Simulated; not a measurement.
Single-point calculation of VNH₄O₃

- system: VNH₄O₃ (V(NH)(OH)3)
- method: RHF/6-31G

The geometry comes from this level: PBE0-D4/def2-SVP.

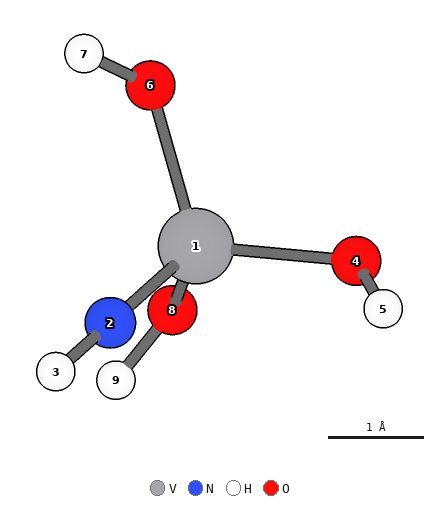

Figure 1. The structure (ball-and-stick view, seen at a tilt; atoms are numbered from 1 in the order of the input). Sticks mark near contacts.

The input
```yaml
crystal:
  periodic: [false, false, false]
  atoms:
    - {symbol: V, position_ang: [-0.004183, -0.000442, -0.288262]}
    - {symbol: N, position_ang: [0.019048, 0.001999, 1.308875]}
    - {symbol: H, position_ang: [0.033993, 0.003659, 2.326892]}
    - {symbol: O, position_ang: [1.596120, 0.422014, -0.880398]}
    - {symbol: H, position_ang: [2.334680, 0.614935, -0.294541]}
    - {symbol: O, position_ang: [-1.183330, 1.180272, -0.841090]}
    - {symbol: H, position_ang: [-1.705994, 1.717164, -0.237353]}
    - {symbol: O, position_ang: [-0.450141, -1.606210, -0.847488]}
    - {symbol: H, position_ang: [-0.640192, -2.333381, -0.246624]}
basis:
  gaussian: {orbitals: 6-31G}
hamiltonian: {xc: hf}
scf: {omitted_lower_state_checks: [starts]}
output: {orbitals: {seedname: orbitals}}
```

Run on 4 threads of Arm Neoverse V2, 23 GiB of memory available, shared host.

Command:
```bash
dft run in.yaml --threads 4 --pin off --events-out ev --progress --plain --max-ram 3916MiB
```

What the program printed
```
Functional definition: HF
  name "HF"
  cite "Fock, Z. Phys. 61, 126 (1930) doi:10.1007/BF01340294"
  parent pbe
  exchange = exact_x
  correlation = 0
these checks for a lower state are left out or cut short: starts
884 factors; integrals over basis functions are off by at most 4.2e-4 eV
mean field evaluation 1: about -33291.2834 eV, gradient 8.8e1 eV
mean field evaluation 2: about -33291.2922 eV, gradient 8.8e1 eV
mean field evaluation 4: about -33307.1057 eV, gradient 2.1e1 eV
mean field evaluation 8: about -33307.8943 eV, gradient 2.1e-1 eV
mean field -33307.89433667 eV, -1224.0425399708 hartree, gradient 1.4e-5 eV, S^2 0.000000; 0 other end points of the search recorded, 0 dependent functions left out
reference -33307.89433667 eV, -1224.0425399708 hartree; 29, 29 occupied and 44, 44 virtual orbitals, 884 factors
Total energy: -33307.89433667 eV, -1224.0425399708 hartree
Checks for a lower state left out: starts
```

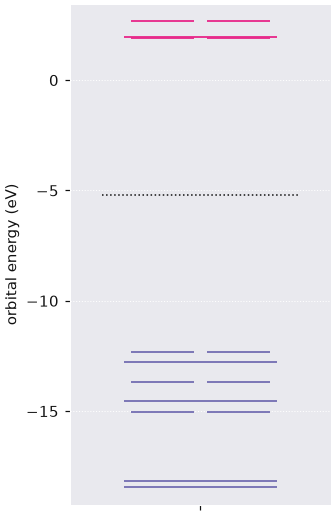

Figure 2. Orbital energies near the frontier; the dotted line parts filled from empty levels, and levels within 0.02 eV of each other stand side by side. Highest filled −12.30 eV, lowest empty 1.93 eV, 14.23 eV apart.

Summary

| quantity | value |
| --- | --- |
| outcome | converged |
| total energy | −33307.8943 eV |
| SCF solution under orbital rotations | stable |
| HOMO | −12.30 eV |
| LUMO | 1.93 eV |
| peak memory | 0.39 GiB |

Run time: the run behind this (9 atoms in its input) needed 0.4 s of wall time on 4 threads of Arm Neoverse V2. The machine was shared, and the program was a development build.
